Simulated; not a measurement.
# Al: a line through an energy map, part 2 of 2

How does the energy of Al (P6_3/mmc, No. 194; 4 atoms in the cell) vary with amplitude of mode 5 (93 cm⁻¹), at amplitude of mode 4 (93 cm⁻¹) = −0.294 Å?

DFT LDA+D3(BJ), scalar-relativistic, plane waves, PAW. Earlier steps stand in the parts before.

### Step 6. Grid point (−0.294 Å, −0.147 Å)

Contents of input.yaml:

```yaml
crystal:
  lattice:
    - [2.7749349733, 0.0, 0.0]
    - [-1.3874674867, 2.4031641807, 0.0]
    - [0.0, 0.0, 9.1065785895]
  atoms:
    - { symbol: Al, position: [-0.1365331055, -0.0611693538, 0.0] }
    - { symbol: Al, position: [0.3333333333, 0.6666666667, 0.25] }
    - { symbol: Al, position: [0.1365331055, 0.0611693538, 0.5] }
    - { symbol: Al, position: [0.6666666667, 0.3333333333, 0.75] }
basis:
  ecutwfc: 420
kpoints:
  mp_grid: { grid: [18, 18, 6] }
hamiltonian:
  xc: lda
  pseudopotentials: { kind: paw, paw: { folder: soft_1 } }
  dispersion: d3bj
scf:
  occupations: { method: gaussian, width: 0.15 }
output:
  forces: true
  stress: true
  eigenvalues: true
```

Launch:

```bash
dft run input.yaml --threads 2 --pin off --max-ram 4096MiB --backend cpu --events-out ev --progress --plain --runs-dir out
```

Standard output, cut to the lines that bear on the results:

```text
Warning: <dir> the record states the generating functional pbe (its physics header spells it `PBE`), which answers neither for hamiltonian.xc's functional nor for the lda family's — results may be inconsistent (PPs are generated against a specific XC)
Warning: the engine holds no damping parameters fitted to this dispersion correction and functional, so the run takes those fitted to pbe (hamiltonian.dispersion, under Limitations)
Warning: RAYON_NUM_THREADS=2 ignored (pool sized by the plan → 2); use --threads N
[...]
Pseudopotentials: kind: paw
Pseudopotential: Al, paw, valence charge 3, recommended cutoff 420 eV (normal), <dir>
Functional definition: SPW92
[...]
Crystal: 4 atoms, lattice volume = 60.728 Å³
Basis set: ecut = 420 eV, 1195 PW (Γ)
Bands: 10, of which v1, the nominal top of the filled ones, is band 6 counted from 1 (5 counted from 0)
Symmetry: 2 space group operations
Space group: P21 (ITA 4), of the structure as read, at distance tolerance 3.9e-5 Å
k-points: 656 of 1944 (time reversal used)
[...]
SCF iter   1: F=—  HF=-2053.048866 eV  |F-HF|=—  |Δ(HF+E_count)|=         —  Δρ=2.24e-2  dr2=3.01e-1  ethr=3.10e-3  ⟨swp⟩=6.6  Hψ=116962  notcnv=0  defer=18
[...]
SCF iter   7: F=-2052.803139 eV  HF=-2052.803139 eV  |F-HF|=2.16e-8  |Δ(HF+E_count)|=   1.90e-7  Δρ=4.08e-6  dr2=2.78e-8  ethr=8.33e-10  ⟨swp⟩=8.1  Hψ=41414  notcnv=0
[...]
SCF converged after 7 iterations
Free energy (F): -2052.803139 eV
[...]
E sigma→0 (E₀):  -2052.795047 eV
Entropy (-TS):   -0.016185 eV (-4.046 meV/atom)
Fermi energy:    8.595602 eV
[...]
--- Forces (eV/Å), atoms counted from 1 ---
  atom   1  Al     0.27288609     0.13624361    -0.07088195
  atom   2  Al    -0.12516336    -0.09462239     0.07088162
  atom   3  Al    -0.27288609    -0.13624361    -0.07088195
  atom   4  Al     0.12516336     0.09462239     0.07088162
[...]
--- Stress (GPa, compression-positive) ---
        0.228881      -0.027685      -0.000000
       -0.027685       0.283877       0.000000
       -0.000000       0.000000       2.588569
  P = ⅓ Tr σ = 1.0338 GPa (10.338 kbar)
--- Band table (eV; the first three rows and the last of 656) ---
  k-point 0: bands = ["-3.0663", "-1.3015", "-1.2976", "3.7013", "4.0397", "12.0650", "12.0848", "19.9026", "19.9426", "20.1044", "20.1176", "20.7926", "20.9723", "20.9892"]
[...]
```

Wall time 53 s (2 threads of Arm Neoverse N1, shared host); peak memory 1.1 GiB.

Energy on the map's scale: 0.097 eV.

### Step 7. Grid point (−0.294 Å, 0.000 Å)

Edit input.yaml of step 6 so:

```diff
@@ -6,5 +6,5 @@
   atoms:
-    - { symbol: Al, position: [-0.1365331055, -0.0611693538, 0.0] }
+    - { symbol: Al, position: [-0.1059484286, 0.0, 0.0] }
     - { symbol: Al, position: [0.3333333333, 0.6666666667, 0.25] }
-    - { symbol: Al, position: [0.1365331055, 0.0611693538, 0.5] }
+    - { symbol: Al, position: [0.1059484286, 0.0, 0.5] }
     - { symbol: Al, position: [0.6666666667, 0.3333333333, 0.75] }
@@ -24 +24,5 @@
   eigenvalues: true
+  write_density: true
+  write_potential: true
+  elf: true
+  volumetric_format: npy
```

Launch:

```bash
dft run input.yaml --threads 2 --pin off --max-ram 4096MiB --backend cpu --events-out ev --progress --plain --runs-dir out
```

Standard output, cut to the lines that bear on the results:

```text
Warning: <dir> the record states the generating functional pbe (its physics header spells it `PBE`), which answers neither for hamiltonian.xc's functional nor for the lda family's — results may be inconsistent (PPs are generated against a specific XC)
Warning: the engine holds no damping parameters fitted to this dispersion correction and functional, so the run takes those fitted to pbe (hamiltonian.dispersion, under Limitations)
Warning: RAYON_NUM_THREADS=2 ignored (pool sized by the plan → 2); use --threads N
[...]
[... 3 set-up lines as earlier in the session ...]
[...]
Crystal: 4 atoms, lattice volume = 60.728 Å³
Basis set: ecut = 420 eV, 1195 PW (Γ)
Bands: 10, of which v1, the nominal top of the filled ones, is band 6 counted from 1 (5 counted from 0)
Symmetry: 4 space group operations
Space group: C2221 (ITA 20), of the structure as read, at distance tolerance 3.9e-5 Å
k-points: 364 of 1944 (time reversal used)
[...]
SCF iter   1: F=—  HF=-2053.068693 eV  |F-HF|=—  |Δ(HF+E_count)|=         —  Δρ=2.23e-2  dr2=3.01e-1  ethr=3.10e-3  ⟨swp⟩=6.6  Hψ=65254  notcnv=0  defer=16
[...]
SCF iter   6: F=-2052.823047 eV  HF=-2052.823047 eV  |F-HF|=6.06e-8  |Δ(HF+E_count)|=   5.19e-7  Δρ=6.20e-6  dr2=7.43e-8  ethr=8.33e-10  ⟨swp⟩=9.4  Hψ=31924  notcnv=0
[...]
SCF converged after 6 iterations
Free energy (F): -2052.823047 eV
[...]
E sigma→0 (E₀):  -2052.814869 eV
Entropy (-TS):   -0.016355 eV (-4.089 meV/atom)
Fermi energy:    8.596270 eV
[...]
--- Forces (eV/Å), atoms counted from 1 ---
  atom   1  Al     0.27096014     0.00000000     0.00000000
  atom   2  Al     0.00000000    -0.12904066     0.00000000
  atom   3  Al    -0.27096014    -0.00000000     0.00000000
  atom   4  Al    -0.00000000     0.12904066     0.00000000
[...]
--- Stress (GPa, compression-positive) ---
        0.152475      -0.000000       0.000000
       -0.000000       0.258473       0.000000
        0.000000       0.000000       2.072794
  P = ⅓ Tr σ = 0.8279 GPa (8.279 kbar)
--- Band table (eV; the first three rows and the last of 364) ---
  k-point 0: bands = ["-3.0661", "-1.3009", "-1.2976", "3.7037", "4.0394", "12.0773", "12.0853", "19.9013", "19.9357", "20.0572", "20.1148", "20.8198", "20.9784", "21.0001"]
[...]
```

Wall time 40 s (2 threads of Arm Neoverse N1, shared host); peak memory 0.72 GiB.

Energy on the map's scale: 0.077 eV.

### Step 8. The line in numbers

The summary covers parts 1 to 2.

| amplitude of mode 5 (93 cm⁻¹), largest displacement (Å) | step | energy (eV) | slope (eV per Å) | pressure (GPa) | largest force on an atom (eV/Å) |
| --- | --- | --- | --- | --- | --- |
| −0.588 | 3 | 0.402 | −1.07 | 3.81 | 0.61 |
| −0.441 | 4 | 0.261 | −0.84 | 2.59 | 0.51 |
| −0.294 | 5 | 0.158 | −0.56 | 1.64 | 0.41 |
| −0.147 | 6 | 0.097 | −0.27 | 1.03 | 0.31 |
| 0.000 | 7 | 0.077 | 0.00 | 0.83 | 0.27 |
| 0.147 | – | 0.097 | 0.27 | 1.03 | 0.31 |
| 0.294 | – | 0.158 | 0.56 | 1.64 | 0.41 |
| 0.441 | – | 0.261 | 0.84 | 2.59 | 0.51 |
| 0.588 | – | 0.402 | 1.07 | 3.81 | 0.61 |

Energies count from the relaxed high-symmetry cell. Rows without a step come from runs not printed here or follow by symmetry. Slopes come from the forces (and the stress, where the cell changes), not from differences of energies.

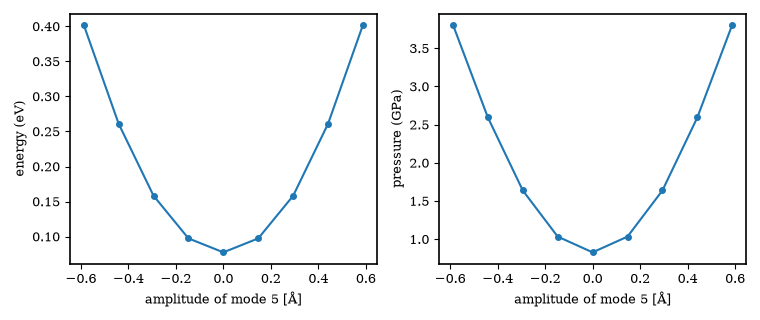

Energy and pressure along the line.

In words: Along the line the energy is lowest at 0.000 Å, 0.077 eV from the zero. Energies and slopes round the minimum, fitted together, put the minimum at 0.0000 Å, with a curvature of about 1.8 eV per Å². The highest point computed, at −0.588 Å, lies 0.325 eV above the lowest. This is one cut through a surface in two coordinates; the map's lowest point lies off it. With the other coordinates free, the energies away from the reference would be the same or lower.
